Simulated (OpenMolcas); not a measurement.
Fe²⁺: multiconfigurational calculation

System: Fe²⁺, among 4 point charges of −1.25 e at 1.7 Å, square (D4h), whose field is part of the energies.
Method: state-averaged SS-CASPT2, IPEA shift 0.25, imaginary shift 0.1 hartree, closed shells 3s 3p correlated, active space 6 electrons in the shell 3d, basis ANO-RCC-VDZP, DKH2 scalar Hamiltonian, spin-orbit coupling by RASSI with atomic mean-field integrals (OpenMolcas).

## Input file
```
&GATEWAY
Coord
1

Fe 0.0 0.0 0.0
Basis=ANO-RCC-VDZP
Group=XYZ
NoMove
AngMom=0.0 0.0 0.0
AMFI
XField
2 Angstrom 0
1.700000 0.000000 0.000000 -1.250000
0.000000 1.700000 0.000000 -1.250000
&SEWARD
&RASSCF
FileOrb=start.orb
Symmetry=1
Spin=5
nActEl=6 0 0
Inactive=3 6
Ras2=5 0
CIRoot=5 5 1
SDav=5
CIMx=300
Iter=120 100
PrWF=0.3
OrbListing=Nothing
MaxOrb=0
>>> COPY $Project.JobIph JOB001
&RASSCF
FileOrb=start.orb
Symmetry=1
Spin=3
nActEl=6 0 0
Inactive=3 6
Ras2=5 0
CIRoot=45 45 1
SDav=45
CIMx=300
Iter=120 100
PrWF=0.3
OrbListing=Nothing
MaxOrb=0
>>> COPY $Project.JobIph JOB002
&RASSCF
FileOrb=start.orb
Symmetry=1
Spin=1
nActEl=6 0 0
Inactive=3 6
Ras2=5 0
CIRoot=50 50 1
SDav=50
CIMx=300
Iter=120 100
PrWF=0.3
OrbListing=Nothing
MaxOrb=0
>>> COPY $Project.JobIph JOB003
&RASSI
NrOfJobIphs=3 5 45 50
1 2 3 4 5
1 2 3 4 5 6 7 8 9 10 11 12 13 14 15 16 17 18 19 20 21 22 23 24 25 26 27
28 29 30 31 32 33 34 35 36 37 38 39 40 41 42 43 44 45
1 2 3 4 5 6 7 8 9 10 11 12 13 14 15 16 17 18 19 20 21 22 23 24 25 26 27
28 29 30 31 32 33 34 35 36 37 38 39 40 41 42 43 44 45 46 47 48 49 50
IphNames
JOB001
JOB002
JOB003
EJob
SpinOrbit
DIPRint=1.0
SOCoupling=1000.0
Subsets=2
Property=9
'ANGMOM' 1 'ANGMOM' 2 'ANGMOM' 3 'MLTPL  1' 1 'MLTPL  1' 2 'MLTPL  1' 3
'AMFI' 1 'AMFI' 2 'AMFI' 3
SOProperty=3
'ANGMOM' 1 'ANGMOM' 2 'ANGMOM' 3
>>> COPY JOB001 $Project.JobIph
&CASPT2
Multistate=5 1 2 3 4 5
NoMult
Frozen=2 3
IPEA=0.25
Imaginary=0.1
MaxIter=60
WThr=0.0 0.3 0.05
PrWF=0.5
NoMix
>>> COPY JOB002 $Project.JobIph
&CASPT2
Multistate=45 1 2 3 4 5 6 7 8 9 10 11 12 13 14 15 16 17 18 19 20 21 22
23 24 25 26 27 28 29 30 31 32 33 34 35 36 37 38 39 40 41 42 43 44 45
NoMult
Frozen=2 3
IPEA=0.25
Imaginary=0.1
MaxIter=60
WThr=0.0 0.3 0.05
PrWF=0.5
NoMix
>>> COPY JOB003 $Project.JobIph
&CASPT2
Multistate=50 1 2 3 4 5 6 7 8 9 10 11 12 13 14 15 16 17 18 19 20 21 22
23 24 25 26 27 28 29 30 31 32 33 34 35 36 37 38 39 40 41 42 43 44 45 46
47 48 49 50
NoMult
Frozen=2 3
IPEA=0.25
Imaginary=0.1
MaxIter=60
WThr=0.0 0.3 0.05
PrWF=0.5
NoMix
```

The file start.orb holds starting orbitals from an earlier step. A driver script formed the levels outside the program, from RASSI's spin-orbit matrix and the CASPT2 energies (for multi-state variants, the effective Hamiltonian), averaged over the components of each term or state. The log and the time are those of the CASPT2 step.

Hardware: 1 CPU thread, shared host.

Launched with:
```bash
OMP_NUM_THREADS=1 MOLCAS_MEM=1689 MOLCAS_PROJECT=a pymolcas a.inp > a.log  # once for each step of the input, in one work folder
```

## Output (extracts)
```
--- CASPT2 ---
Orbital specifications:
      -----------------------

      Symmetry species                           1   2
                                                ag  au
      Frozen orbitals                            2   3
      Inactive orbitals                          1   3
      Active orbitals                            5   0
      Secondary orbitals                         7  13
      Deleted orbitals                           0   0
      Number of basis functions                 15  19
Type of calculation                        SS-CASPT2
      Fock operator                              state-specific
      IPEA shift                                 0.25
      Real shift                                 0.00
      Imaginary shift                            0.10
      The input orbitals will be transformed to quasi-canonical
Reference energy:       -1273.7090294065
      E2 (Non-variational):      -0.3561802138
      Shift correction:          -0.0002275338
      E2 (Variational):          -0.3564077475
      Total energy:           -1274.0654371541
      Residual norm:              0.0000001564
      Reference weight:           0.93215
      Contributions to the CASPT2 correlation energy
      Active & Virtual Only:         -0.1230663122
      One Inactive Excited:          -0.1601759946
      Two Inactive Excited:          -0.0729379069
Reference energy:       -1273.6844429806
      E2 (Non-variational):      -0.3464070209
      Shift correction:          -0.0005022101
      E2 (Variational):          -0.3469092309
      Total energy:           -1274.0313522115
      Residual norm:              0.0000002778
      Reference weight:           0.93474
      Contributions to the CASPT2 correlation energy
      Active & Virtual Only:         -0.1154352928
      One Inactive Excited:          -0.1583947118
      Two Inactive Excited:          -0.0725770163
::    CASPT2 Root  1     Total energy:  -1274.06543715
::    CASPT2 Root  2     Total energy:  -1274.03135221
::    CASPT2 Root  3     Total energy:  -1274.03135221
::    CASPT2 Root  4     Total energy:  -1273.98407861
::    CASPT2 Root  5     Total energy:  -1273.94633768
--- CASPT2 ---
Orbital specifications:
      -----------------------

      Symmetry species                           1   2
                                                ag  au
      Frozen orbitals                            2   3
      Inactive orbitals                          1   3
      Active orbitals                            5   0
      Secondary orbitals                         7  13
      Deleted orbitals                           0   0
      Number of basis functions                 15  19
Type of calculation                        SS-CASPT2
      Fock operator                              state-specific
      IPEA shift                                 0.25
      Real shift                                 0.00
      Imaginary shift                            0.10
      The input orbitals will be transformed to quasi-canonical
Reference energy:       -1273.6109055645
      E2 (Non-variational):      -0.3628824548
      Shift correction:          -0.0002225537
      E2 (Variational):          -0.3631050086
      Total energy:           -1273.9740105731
      Residual norm:              0.0000002061
      Reference weight:           0.93254
      Contributions to the CASPT2 correlation energy
      Active & Virtual Only:         -0.1257067926
      One Inactive Excited:          -0.1635694182
      Two Inactive Excited:          -0.0736062440
Reference energy:       -1273.6092969973
      E2 (Non-variational):      -0.3644462470
      Shift correction:          -0.0002191791
      E2 (Variational):          -0.3646654261
      Total energy:           -1273.9739624234
      Residual norm:              0.0000004170
      Reference weight:           0.93153
      Contributions to the CASPT2 correlation energy
      Active & Virtual Only:         -0.1263390771
      One Inactive Excited:          -0.1651845131
      Two Inactive Excited:          -0.0729226568
::    CASPT2 Root  1     Total energy:  -1273.97401057
::    CASPT2 Root  2     Total energy:  -1273.97396242
::    CASPT2 Root  3     Total energy:  -1273.97396243
::    CASPT2 Root  4     Total energy:  -1273.96291795
::    CASPT2 Root  5     Total energy:  -1273.95893032
::    CASPT2 Root  6     Total energy:  -1273.95584163
::    CASPT2 Root  7     Total energy:  -1273.95584162
::    CASPT2 Root  8     Total energy:  -1273.94393631
::    CASPT2 Root  9     Total energy:  -1273.94977179
::    CASPT2 Root 10     Total energy:  -1273.94977180
::    CASPT2 Root 11     Total energy:  -1273.94951220
::    CASPT2 Root 12     Total energy:  -1273.95131638
::    CASPT2 Root 13     Total energy:  -1273.93130309
::    CASPT2 Root 14     Total energy:  -1273.93130310
::    CASPT2 Root 15     Total energy:  -1273.93667708
::    CASPT2 Root 16     Total energy:  -1273.93146881
::    CASPT2 Root 17     Total energy:  -1273.93146881
::    CASPT2 Root 18     Total energy:  -1273.93488205
::    CASPT2 Root 19     Total energy:  -1273.91641658
::    CASPT2 Root 20     Total energy:  -1273.91052711
::    CASPT2 Root 21     Total energy:  -1273.91052712
::    CASPT2 Root 22     Total energy:  -1273.90515963
::    CASPT2 Root 23     Total energy:  -1273.89942670
::    CASPT2 Root 24     Total energy:  -1273.89942670
::    CASPT2 Root 25     Total energy:  -1273.88614062
::    CASPT2 Root 26     Total energy:  -1273.87211517
::    CASPT2 Root 27     Total energy:  -1273.86794239
::    CASPT2 Root 28     Total energy:  -1273.86794238
::    CASPT2 Root 29     Total energy:  -1273.86396031
::    CASPT2 Root 30     Total energy:  -1273.85456849
--- CASPT2 ---
Orbital specifications:
      -----------------------

      Symmetry species                           1   2
                                                ag  au
      Frozen orbitals                            2   3
      Inactive orbitals                          1   3
      Active orbitals                            5   0
      Secondary orbitals                         7  13
      Deleted orbitals                           0   0
      Number of basis functions                 15  19
Type of calculation                        SS-CASPT2
      Fock operator                              state-specific
      IPEA shift                                 0.25
      Real shift                                 0.00
      Imaginary shift                            0.10
      The input orbitals will be transformed to quasi-canonical
Reference energy:       -1273.5629558159
      E2 (Non-variational):      -0.3673962571
      Shift correction:          -0.0002699903
      E2 (Variational):          -0.3676662473
      Total energy:           -1273.9306220632
      Residual norm:              0.0000001793
      Reference weight:           0.92886
      Contributions to the CASPT2 correlation energy
      Active & Virtual Only:         -0.1271319063
      One Inactive Excited:          -0.1714769802
      Two Inactive Excited:          -0.0687873706
Reference energy:       -1273.5616892955
      E2 (Non-variational):      -0.3684359995
      Shift correction:          -0.0002836608
      E2 (Variational):          -0.3687196603
      Total energy:           -1273.9304089558
      Residual norm:              0.0000001832
      Reference weight:           0.92827
      Contributions to the CASPT2 correlation energy
      Active & Virtual Only:         -0.1270385454
      One Inactive Excited:          -0.1735091133
      Two Inactive Excited:          -0.0678883408
::    CASPT2 Root  1     Total energy:  -1273.93062206
::    CASPT2 Root  2     Total energy:  -1273.93040896
::    CASPT2 Root  3     Total energy:  -1273.91712590
::    CASPT2 Root  4     Total energy:  -1273.91712590
::    CASPT2 Root  5     Total energy:  -1273.91870385
::    CASPT2 Root  6     Total energy:  -1273.90998091
::    CASPT2 Root  7     Total energy:  -1273.90998090
::    CASPT2 Root  8     Total energy:  -1273.90910048
::    CASPT2 Root  9     Total energy:  -1273.90538345
::    CASPT2 Root 10     Total energy:  -1273.90641145
::    CASPT2 Root 11     Total energy:  -1273.88612256
::    CASPT2 Root 12     Total energy:  -1273.88612256
::    CASPT2 Root 13     Total energy:  -1273.87966927
::    CASPT2 Root 14     Total energy:  -1273.90190518
::    CASPT2 Root 15     Total energy:  -1273.89619393
::    CASPT2 Root 16     Total energy:  -1273.89619393
::    CASPT2 Root 17     Total energy:  -1273.89529513
::    CASPT2 Root 18     Total energy:  -1273.87807744
::    CASPT2 Root 19     Total energy:  -1273.86648588
::    CASPT2 Root 20     Total energy:  -1273.86103343
::    CASPT2 Root 21     Total energy:  -1273.85849711
::    CASPT2 Root 22     Total energy:  -1273.84890894
::    CASPT2 Root 23     Total energy:  -1273.84890895
::    CASPT2 Root 24     Total energy:  -1273.85335893
::    CASPT2 Root 25     Total energy:  -1273.82725925
::    CASPT2 Root 26     Total energy:  -1273.84560456
::    CASPT2 Root 27     Total energy:  -1273.84560456
::    CASPT2 Root 28     Total energy:  -1273.84403701
::    CASPT2 Root 29     Total energy:  -1273.84403702
::    CASPT2 Root 30     Total energy:  -1273.81809411
```

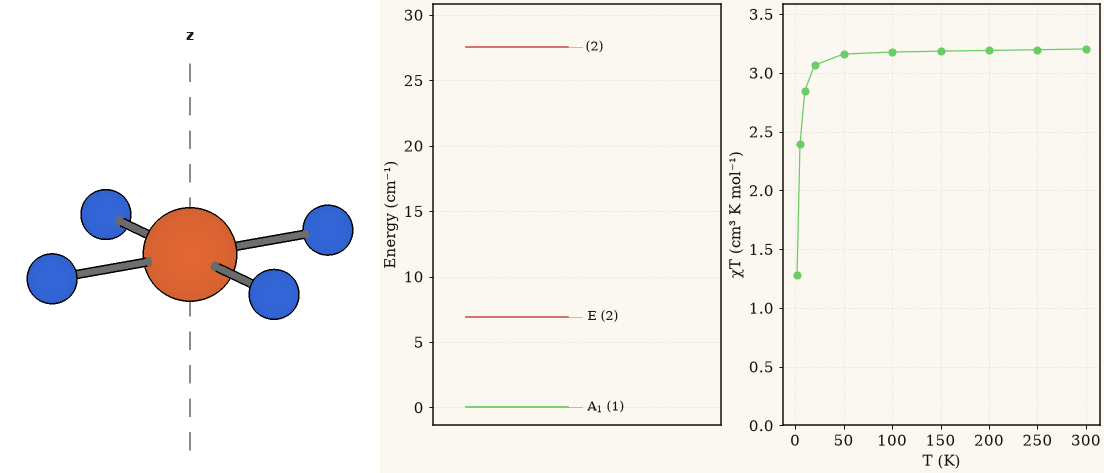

*Fe²⁺ (3d⁶) among 4 point charges of −1.25 e at 1.7 Å, arranged as: square (D4h), with its levels and susceptibility. Labels give the representation in O, Td, D4 or D3 as the site allows (double group for half-integer spin) where it could be assigned and, in brackets, the degeneracy; spin-free states, where drawn, share the zero of the spin-orbit levels. Powder susceptibility by Van Vleck's formula.*

The ground level is A₁, non-degenerate, 100 % from states of spin multiplicity 5. The next level lies at 6.9 cm⁻¹ (E). χT is 1.28 cm³ K mol⁻¹ at 2 K and 3.20 at 300 K, an effective moment of 5.06 μB.

## Summary

| quantity | value |
| --- | --- |
| outcome | converged |
| energy of the lowest spin-free term | −1274.06544 hartree |
| energy of the lowest spin-orbit level | −1274.06568 hartree |
| CASPT2 correlation energy | −0.3564 hartree |
| largest spread among components of a term | 0.0 cm⁻¹ |
| lowest reference weight | 0.922 |
| wall time | 5.6 s |

## Remarks

Limits: point charges lack covalency, field too small at true ligand charges; small active space favours high spin, ground spin may be wrong.
